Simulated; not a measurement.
# Optical spectrum of GaN, level by level, part 2 of 2

Aim: to see which settings the spectrum of GaN depends on, and what each costs.

DFT, PBE, plane-wave PAW, default files, scalar-relativistic, independent-particle optical response without local fields.

So far. Step 4 (Hybrid HSE06): Against “base functional on a coarse mesh, 9×9×9”: ε∞ goes from 6.17 to 4.73 and the least direct gap goes from 1.72 to 2.96 eV, at 379 times that run's time. Step 5 (Functional LDA): ε∞ goes from 6.09 to 6.19, the least direct gap goes from 1.72 to 1.73 eV, the onset goes from 1.74 to 1.76 eV and the main peak goes from 9.02 to 8.86 eV, at about the same cost.

In doubt: masses and optical values from hybrid runs of this build are listed as unsure, which bears on optical spectra.

## (6) Functional r2SCAN (continued)

Level of this step: DFT, r2SCAN, plane-wave PAW, default files, scalar-relativistic, independent-particle optical response without local fields.

The Im ε has structure finer than the step of the table below, so its rows give means over 1 eV, whole bins alone (the curve runs from 0 to 20 eV). Peaks (eV: height): base run 7.2: 8.42, 9.0: 9.93, 11.4: 8.12; functional r2SCAN 7.8: 7.80, 9.7: 8.88, 12.1: 7.60.

The runs together. Im ε against photon energy; means over each step:

```csv
photon energy (eV),base run,functional r2SCAN
1,0,0
2,0.779,0.235
3,1.53,1.16
4,1.90,1.52
5,2.76,1.95
6,5.88,3.54
7,8.29,6.96
8,5.30,7.30
9,6.89,3.75
10,6.06,7.49
11,5.61,4.93
12,5.19,5.95
13,2.55,4.02
14,1.56,2.19
15,0.946,1.36
16,0.806,0.894
17,0.751,0.761
18,0.751,0.743
19,0.550,0.721
```

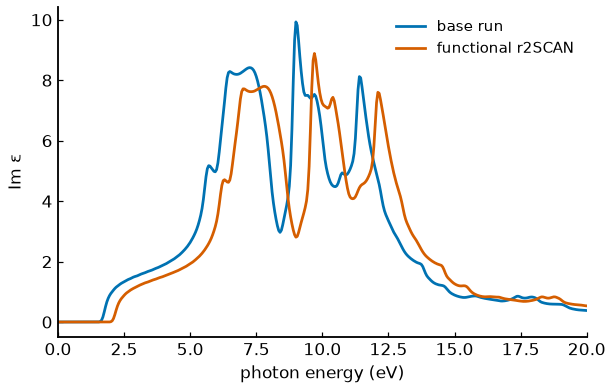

Im ε, plotted against photon energy.

ε∞ goes from 6.09 to 5.47, the least direct gap goes from 1.72 to 2.13 eV, the onset goes from 1.74 to 2.15 eV and the main peak goes from 9.02 to 9.70 eV, at 1.4 times the base run's time.

## (7) Static response with local fields, r2SCAN

Perturbation theory gives the static response with local fields and the functional's kernel, and it needs no empty bands.

This step: DFT, r2SCAN, plane-wave PAW, default files, scalar-relativistic, static field response by perturbation theory with local fields.

input.yaml reads:

```yaml
crystal:
  lattice:
    - [0.0, 2.2535006075, 2.2535006075]
    - [2.2535006075, 0.0, 2.2535006075]
    - [2.2535006075, 2.2535006075, 0.0]
  atoms:
    - { symbol: Ga, position: [0.0, 0.0, 0.0] }
    - { symbol: "N", position: [0.25, 0.25, 0.25] }
kpoints:
  mp_grid: { grid: [9, 9, 9] }
scf:
  occupations: { method: fixed }
hamiltonian:
  xc: r2scan
  pseudopotentials: { kind: paw }
dielectric: {}
```

On the command line:

```
$ dft run input.yaml --threads 4 --pin off --max-ram 8192MiB --backend cpu --events-out ev --progress --plain --runs-dir out
```

Numbers of over 12 decimals in the logs are rounded to 6 here.

What it wrote:

```text
[...]
Crystal: 2 atoms, lattice volume = 22.888 Å³
Basis set: ecut = 500 eV, 561 PW (Γ), exchange–correlation on 96×96×96 points (64 copies of the dense FFT grid, shifted against one another)
Bands: 13, of which v1, the nominal top of the filled ones, is band 9 counted from 1 (8 counted from 0)
[...]
k-points: 125 of 729 (irreducible under 4 space group operations, time reversal used)
[...]
SCF 1 converged in 10 iterations: F = -4176.372510 eV  dr2 = 6.91e-13
[...]
DFPT response loops at Γ: preconditioner auto → none (the input reference at scf.mixing.eps_inf says where Resta's filter doesn't serve); β = 0.50; Broyden in place of MSR1
[...]
Bands: 10, of which v1, the nominal top of the filled ones, is band 9 counted from 1 (8 counted from 0)
k-points: 110 of 1000 (irreducible under 6 space group operations, time reversal used)
[...]
SCF 1 converged in 3 iterations: F = -4176.371357 eV  dr2 = 1.94e-8
[...]
SCF converged after 10 iterations
Free energy (F): -4176.372510 eV
[...]
Fermi energy:    9.374221 eV
[...]
ε∞ (high-frequency dielectric tensor):
[...]
solved inside a basis spanned on kpoints, on 10×10×10 k-points, its susceptibility summed on 14×14×14: ε∞ is read to err by 1.5e-2, Z* by 1.4e-2 e (field_mesh: kpoints solves on kpoints); Z* is corrected for what the basis lacks
```

It took 14 s on 4 threads of Intel Xeon Platinum 8488C (Sapphire Rapids), shared host; peak memory 0.8 GiB; 51 s of CPU time.

This step gave:

```
electronic dielectric constant ε∞, mean over x, y and z (by symmetry where fewer were run) : 5.535
```

ε∞ with local fields:

```
5.53 0.00 0.00
0.00 5.53 0.00
0.00 0.00 5.53
```

Diagonal elements. Born, by row:

```csv
atom,Z*xx (e),Z*yy (e),Z*zz (e)
Ga1,2.677,2.677,2.677
N2,-2.677,-2.677,-2.677
```

The ε∞ with local fields is isotropic, 5.53.

## (8) Cost and result

Missteps, static runs and runs along another axis are left out of this table.

Times are for 4 threads of Intel Xeon Platinum 8488C (Sapphire Rapids), shared host. The series side by side:

```csv
no.,run,least direct gap on the mesh (eV),"electronic dielectric constant ε∞, mean over x, y and z (by symmetry where fewer were run)",time,memory (GiB)
1,spectrum,1.717,6.093,3.1 s,0.67
2,"base functional on a coarse mesh, 9×9×9 (k not converged)",1.716,6.168,1 s,0.42
3,hybrid HSE06 (k not converged),2.957,4.727,6.4 min,1.4
4,functional LDA,1.732,6.192,3.1 s,0.66
5,functional r2SCAN,2.127,5.475,4.3 s,0.73
```

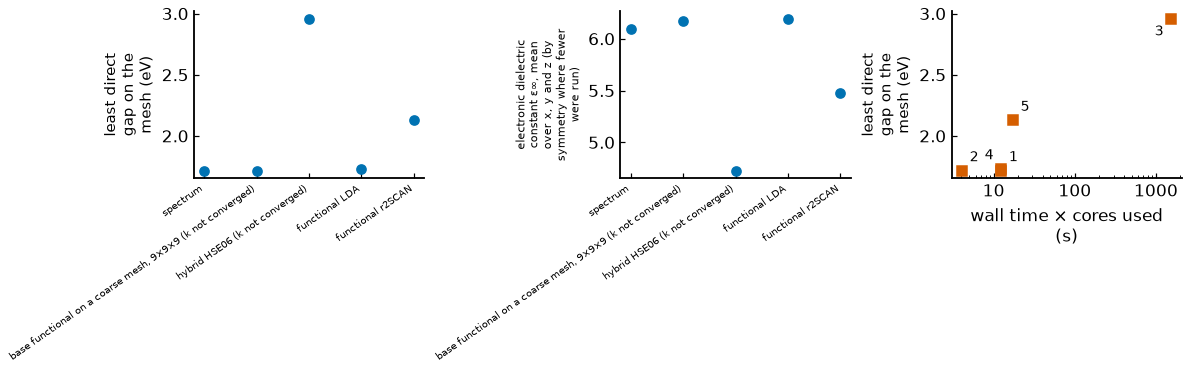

The series as plots; the last panel sets the first result against cost, with the runs numbered as in the table.

## (9) What came out

| Property | Result |
| --- | --- |
| electronic dielectric constant ε∞, mean over x, y and z (by symmetry where fewer were run) (independent particles) | 6.09 |
| absorption onset, first axis (α over 10⁴ cm⁻¹, or the direct gap if that lies higher) | 1.74 eV |
| main peak of Im epsilon, first axis | 9.02 eV |
| photocurrent from vertical transitions in a film 500 nm thick on a perfect mirror (two passes), AM1.5G, no front reflection, all carriers collected | 20.8 mA/cm² |
| electronic dielectric constant ε∞, mean over x, y and z (by symmetry where fewer were run) (static response with local fields, r2SCAN) | 5.53 |

In words: ε∞ moves most in “hybrid HSE06, against base functional on a coarse mesh, 9×9×9” (-23 %), “functional r2SCAN” (-10 %) and “functional LDA” (+2 %). The absorption coefficient passes 10⁴ cm⁻¹ at 1.74 eV, inside the visible range. Across the runs of step 8 the least direct gap on the mesh runs from 1.72 eV (base functional on a coarse mesh, 9×9×9 (k not converged)) to 2.96 eV (hybrid HSE06 (k not converged)), while the wall time spans a factor of 379. In the base spectrum excitons and phonon-assisted transitions are missing, and so are local fields; PBE gaps are as a rule too small, which pulls the onset down and ε∞ up. In the base run ε includes the program's bounded estimate of what the bands above those summed add.

[Logs are printed without paths, hosts, clocks, repeated set-up lines and the standing remarks that a program may print on its own settings, such as how far it seeks lower states.]

[Hosts, paths, dates, database ids (printed as entryN), source tags and the programs' standing remarks are cut or masked in the printed files.]
